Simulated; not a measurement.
## Rb$_{2}$Zr$_{2}$O$_{5}$: single-point calculation

Rb$_{2}$Zr$_{2}$O$_{5}$ (Pm, 9 atoms in the cell), computed with DFT r2SCAN, scalar-relativistic, plane waves, PAW, no spin polarisation.

The structure derives from a Materials Project entry. Figures and captions count atoms from 1; the log counts them from 0 in places.

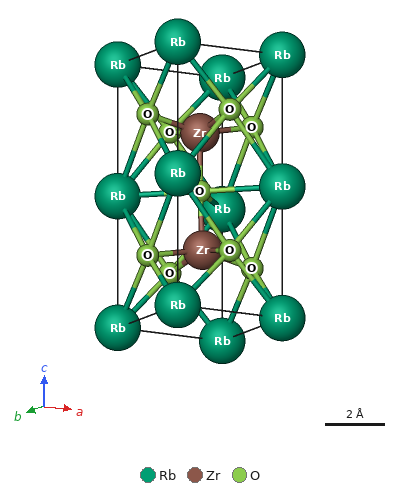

The input geometry (ball-and-stick view of the cell of the calculation, seen at an oblique angle).

Input:
```yaml
crystal:
  lattice:
    - [4.110843, 0.0, 0.0]
    - [0.0, 4.110843, 0.0]
    - [0.0, 0.0, 9.202397]
  atoms:
    - { symbol: Rb, position: [0.0, 0.0, 0.0] }
    - { symbol: Rb, position: [0.0, 0.0, 0.5] }
    - { symbol: Zr, position: [0.5243259108, 0.5, 0.277739] }
    - { symbol: Zr, position: [0.5, 0.5, 0.722261] }
    - { symbol: O, position: [0.5, 0.0, 0.231917] }
    - { symbol: O, position: [0.5, 0.0, 0.768083] }
    - { symbol: O, position: [0.0, 0.5, 0.231917] }
    - { symbol: O, position: [0.0, 0.5, 0.768083] }
    - { symbol: O, position: [0.5, 0.5, 0.5] }
basis:
  ecutwfc: 500
  fft_grid_basis: typed
kpoints:
  mp_grid: { grid: [6, 6, 4] }
hamiltonian:
  xc: r2scan
  pseudopotentials: { kind: paw }
scf:
  occupations: { method: gaussian, width: 0.05 }
output:
  forces: true
  stress: true
  eigenvalues: true
  bader: true
  write_density: true
  volumetric_format: npy
```

Hardware: 2 threads of Arm Neoverse V1, 112 GiB of memory available, shared host.

Launched with:
```bash
dft run input.yaml --threads 2 --pin off --max-ram 4096MiB --backend cpu --events-out ev --progress --plain --runs-dir out
```

Log:
```
Engine: dft, aarch64-unknown-linux-gnu
Pseudopotentials: kind: paw
Pseudopotential: Rb, paw, valence charge 9, recommended cutoff 500 eV (meta_gga), Rb.paw
Pseudopotential: Zr, paw, valence charge 12, recommended cutoff 500 eV (meta_gga), Zr.paw
Pseudopotential: O, paw, valence charge 6, recommended cutoff 500 eV (meta_gga), O.paw
Functional definition: r2SCAN
  parameter k0 = 0.174
  parameter k1 = 0.065
  parameter a1 = 4.9479
  exchange = r2scan_x(k0 = k0, k1 = k1, a1 = a1)
  correlation = r2scan_c
Crystal: 9 atoms, lattice volume = 155.512 Å³
Basis set: ecut = 500 eV, 3985 PW (Γ), exchange–correlation on 120×120×288 points (64 copies of the dense FFT grid, shifted against one another)
Bands: 45, of which v1, the nominal top of the filled ones, is band 36 counted from 1 (35 counted from 0)
Symmetry: 2 space group operations
Space group: Pm (ITA 6), of the structure as read, at distance tolerance 5.4e-5 Å
k-points: 56 of 144 (time reversal used)
Non-local potential: Rb, projectors of the file, l = 0: 3, l = 1: 2, l = 2: 2
Non-local potential: Zr, projectors of the file, l = 0: 3, l = 1: 2, l = 2: 2, l = 3: 2
Non-local potential: O, projectors of the file, l = 0: 2, l = 1: 2, l = 2: 1
PAW form: soft (Blöchl's): semilocal exchange-correlation on the pseudo side does not see the compensation charge
PAW frozen core: Rb, regenerated for the run's functional (the file was generated under x = pbe(κ = 0.804, μ = 0.2195149727645171), c = pbe(β = 0.06672455060314922))
PAW frozen core: Zr, regenerated for the run's functional (the file was generated under x = pbe(κ = 0.804, μ = 0.2195149727645171), c = pbe(β = 0.06672455060314922))
PAW frozen core: O, regenerated for the run's functional (the file was generated under x = pbe(κ = 0.804, μ = 0.2195149727645171), c = pbe(β = 0.06672455060314922))
PAW one-centre angular grid: Rb, 302 points (default); XC on 160 Gauss nodes
PAW one-centre angular grid: Zr, 590 points (default); XC on 160 Gauss nodes
PAW one-centre angular grid: O, 302 points (default); XC on 160 Gauss nodes
Initial density: superposition of atomic densities (neutral atoms: chi_scale 0, normalization atom), corrected by the library's trained network
Initial wavefunctions: pseudopotential atomic-orbital guess
Functional: x = r2scan, c = r2scan; τ floored in thin density (d = 2e-4 eV/Å³)
SCF iter   1: F=—  HF=-17802.096803 eV  |F-HF|=—  |Δ(HF+E_count)|=         —  Δρ=1.11e-2  dr2=2.84e-1  dr2_τ=3.64e-1  ethr=1.77e-3  ⟨swp⟩=7.4  Hψ=10408  notcnv=0  defer=15
preconditioner: auto → Resta (q_TF=auto, 2.400 Å⁻¹)  ε∞=4.1  [insulator: Δε(μ)=2.638 eV  Ē_g=12.236 eV  σ=0.050 eV  W_gap=1.00  n_scr=38 (ndim 8)  ℏωp=21.5 eV  f_vac=0.056  D(μ)=0.00/eV (n_scr^D=0)  ε∞_Penn≈4.1]
SCF iter   2: F=—  HF=-17802.196120 eV  |F-HF|=—  |Δ(HF+E_count)|=   9.93e-2  Δρ=5.76e-3  dr2=3.15e-2  dr2_τ=1.13e-2  ethr=3.94e-4  ⟨swp⟩=2.9  Hψ=5045  notcnv=0  defer=86
SCF iter   3: F=—  HF=-17802.192984 eV  |F-HF|=—  |Δ(HF+E_count)|=   3.14e-3  Δρ=2.45e-3  dr2=1.12e-2  dr2_τ=5.32e-4  ethr=4.37e-5  ⟨swp⟩=2.9  Hψ=4576  notcnv=0  defer=30
automatic band count: iteration 3 solves 44 bands in place of 45: the levels show a gap, and the empty bands left out lie too high to hold charge; the band table lists the bands solved (type scf.n_extra_bands for more)
SCF iter   4: F=—  HF=-17802.191430 eV  |F-HF|=—  |Δ(HF+E_count)|=   1.55e-3  Δρ=5.70e-4  dr2=6.69e-4  dr2_τ=4.06e-5  ethr=1.55e-5  ⟨swp⟩=2.0  Hψ=3567  notcnv=0  defer=30
SCF iter   5: F=—  HF=-17802.191600 eV  |F-HF|=—  |Δ(HF+E_count)|=   1.70e-4  Δρ=3.69e-4  dr2=2.24e-4  dr2_τ=2.43e-5  ethr=9.29e-7  ⟨swp⟩=2.0  Hψ=3856  notcnv=0  defer=30
SCF iter   6: F=—  HF=-17802.191584 eV  |F-HF|=—  |Δ(HF+E_count)|=   1.57e-5  Δρ=1.63e-4  dr2=3.81e-5  dr2_τ=4.96e-6  ethr=3.11e-7  ⟨swp⟩=2.0  Hψ=3884  notcnv=0  defer=30
SCF iter   7: F=—  HF=-17802.191584 eV  |F-HF|=—  |Δ(HF+E_count)|=   2.27e-7  Δρ=3.05e-5  dr2=2.04e-6  dr2_τ=1.35e-7  ethr=5.29e-8  ⟨swp⟩=2.0  Hψ=3719  notcnv=0  defer=30
SCF iter   8: F=-17802.191585 eV  HF=-17802.191585 eV  |F-HF|=2.72e-8  |Δ(HF+E_count)|=   8.65e-7  Δρ=6.36e-6  dr2=7.81e-8  dr2_τ=6.62e-9  ethr=1.39e-10  ⟨swp⟩=6.7  Hψ=12296  notcnv=0
SCF 1 converged in 8 iterations: F = -17802.191585 eV  dr2 = 7.81e-8
  greatest PAW one-centre occupation: 0.990 electrons in one spin orbital (limit 2), on the Zr atom at site 2 (counted from 0), in its partial waves of l = 1
SCF converged after 8 iterations
Free energy (F): -17802.191585 eV
Harris-Foulkes:  -17802.191585 eV  (|F-HF|=2.72e-8)
Internal energy: -17802.191585 eV  (E = F + TS)
E sigma→0 (E₀):  -17802.191585 eV
Fermi energy:    8.239433 eV
--- Per-component energies (eV) ---
  E_band       = -487.429088
  E_kinetic    = 1933.135740
  E_local      = -4789.850797  (includes V_loc(G=0)·N_el)
  E_nonlocal   = 732.121093
  E_hartree    = 1618.393135
  E_xc         = -932.674917
  E_vxc        = -1259.864287  (∫ρ·V_xc dr)
  E_paw        = -12007.402918  (= ΣΔE_a)
  E_vpaw       = -415.897387  (= ΣTr[D̂ρ^β])
  E_aug_tail   = 0.005095  (compensation charges beyond the density's cutoff)
  E_vtau       = 76.139328  (kinetic-family band-sum trace: ∫τ·v_τ [+ j·A + Jᵃ·Aᵃ] dr)
  E_ewald      = -4355.134972
  E_core_change = -0.783043  (= ΣΔE_core)
  E_smearing   = -0.000000  (= −TS)
  E_closure    = -0.000000  (closes the sum)
  Σ components = -17802.191585   (vs F -17802.191585, Δ=0.00e0)
--- Forces (eV/Å), atoms counted from 1 ---
  atom   1  Rb     0.04784488     0.00000000    -0.01299448
  atom   2  Rb     0.12973362     0.00000000     0.01082893
  atom   3  Zr    -0.68063306     0.00000000     0.21896583
  atom   4  Zr     0.01148568     0.00000000    -0.20130234
  atom   5  O      0.06661305     0.00000000     0.18369173
  atom   6  O     -0.00070656     0.00000000    -0.18302199
  atom   7  O      0.28591814     0.00000000     0.13116895
  atom   8  O     -0.00593742     0.00000000    -0.18240457
  atom   9  O      0.14572349     0.00000000     0.03506835
  max |Σ_I F_I| component: 4.18e-5 eV/Å
--- Stress (GPa, compression-positive) ---
       -3.398377       0.000000       0.346033
        0.000000      -4.209074       0.000000
        0.346033       0.000000      -3.749206
  P = ⅓ Tr σ = -3.7856 GPa (-37.856 kbar)
--- Band table (eV; the first three rows and the last of 56) ---
  k-point 0: bands = ["-42.6944", "-42.6608", "-20.4856", "-20.2623", "-19.9959", "-19.9744", "-19.9742", "-19.9399", "-19.4074", "-18.9680", "-11.1172", "-10.6111", "-10.4951", "-10.2998", "-10.2915", "-3.0262", "-3.0148", "-2.9888", "-2.5473", "-2.5437", "-2.2952", "2.8053", "4.0273", "4.0402", "4.1861", "4.6801", "4.6900", "5.0323", "5.0571", "5.0775", "5.1798", "5.4435", "6.0810", "6.1521", "6.2736", "6.3019", "9.9052", "10.5637", "10.7308", "11.0927", "11.1014", "12.3861", "12.3884", "12.9461"]
  k-point 1: bands = ["-42.6944", "-42.6608", "-20.4842", "-20.2641", "-19.9959", "-19.9744", "-19.9742", "-19.9399", "-19.4072", "-18.9679", "-11.1193", "-10.5935", "-10.5105", "-10.2991", "-10.2922", "-3.0246", "-3.0147", "-2.9858", "-2.5473", "-2.5438", "-2.3002", "2.7702", "4.0188", "4.0297", "4.3202", "4.7220", "4.7333", "4.9351", "5.0216", "5.0241", "5.2097", "5.4050", "6.0935", "6.1716", "6.2620", "6.2836", "10.1291", "10.5704", "10.7224", "11.0947", "11.1028", "12.3871", "12.3933", "12.6265"]
  k-point 2: bands = ["-42.6944", "-42.6608", "-20.4828", "-20.2659", "-19.9959", "-19.9744", "-19.9743", "-19.9399", "-19.4069", "-18.9678", "-11.1213", "-10.5608", "-10.5412", "-10.2982", "-10.2932", "-3.0232", "-3.0147", "-2.9826", "-2.5474", "-2.5438", "-2.3053", "2.7379", "4.0097", "4.0198", "4.5658", "4.7005", "4.7815", "4.7901", "4.9722", "4.9754", "5.2673", "5.3408", "6.1077", "6.2015", "6.2486", "6.2546", "10.4464", "10.5778", "10.7132", "11.1008", "11.1041", "11.9859", "12.4006", "12.4225"]
  k-point 55: bands = ["-42.6865", "-42.6528", "-20.4408", "-20.2538", "-20.2281", "-20.2225", "-20.2215", "-20.1870", "-19.3746", "-18.9206", "-11.0880", "-9.5149", "-9.4933", "-9.4813", "-9.4711", "-3.4051", "-3.4012", "-3.0042", "-2.8020", "-2.7973", "-2.4177", "2.8199", "2.9947", "3.0026", "3.2080", "3.2367", "3.4912", "3.6074", "3.9201", "3.9300", "4.8264", "4.8683", "5.4102", "5.4451", "7.0709", "7.1125", "9.9321", "11.3998", "11.4783", "11.6651", "12.7034", "12.7504", "13.3122", "13.4257"]
--- Bader charges: 9 sites ---
  site symbol  charge [e]  shift [e]
     0     Rb      0.8308     0.0000
     1     Rb      0.8106     0.0000
     2     Zr      2.5770     0.0012
     3     Zr      2.5826     0.0010
     4      O     -1.3671     0.0003
     5      O     -1.3660     0.0004
     6      O     -1.3566     0.0006
     7      O     -1.3660     0.0004
     8      O     -1.3453     0.0006
  estimated error of the sums over rays = 4.1e-4 e
```

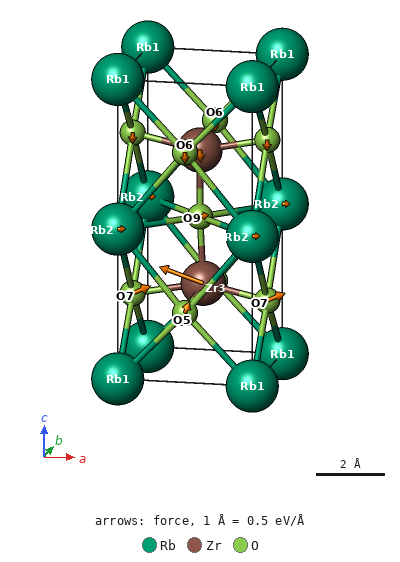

Forces on the atoms as orange arrows (ball-and-stick view of the cell of the calculation, seen slightly off an axis; atoms are numbered from 1 in the order of the input); the smallest are left out. The largest act on Zr3 (0.71 eV/Å); O7 (0.31 eV/Å). The geometry is not a stationary point of this energy.

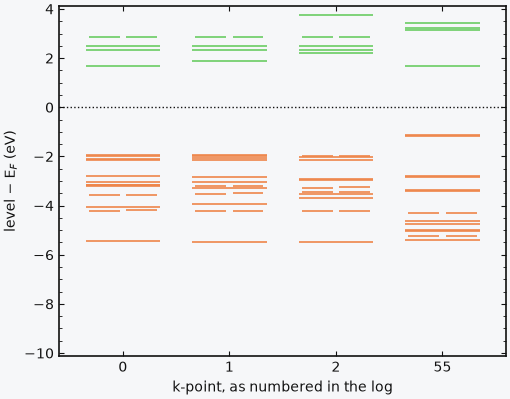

Kohn–Sham levels near the Fermi level (dotted) at the few k-points that the log prints; levels within 0.02 eV of each other stand side by side. Among these points the highest filled and lowest empty levels are 2.79 eV apart; the gap on the full mesh, 2.25 eV, has an edge at a point that isn't printed.

Results in brief:

| quantity | value |
| --- | --- |
| outcome | converged |
| space group (tolerance 0.01 Å) | Pm (6) |
| electrons treated | 72 |
| free energy | −17802.1916 eV |
| Fermi energy | 8.239 eV |
| gap on the k-point mesh | 2.25 eV |
| pressure | −3.79 GPa |
| largest force (length of the vector) | 0.715 eV/Å |
| wall time | 81 s (CPU time 2.7 min) |
| peak memory | 0.79 GiB |
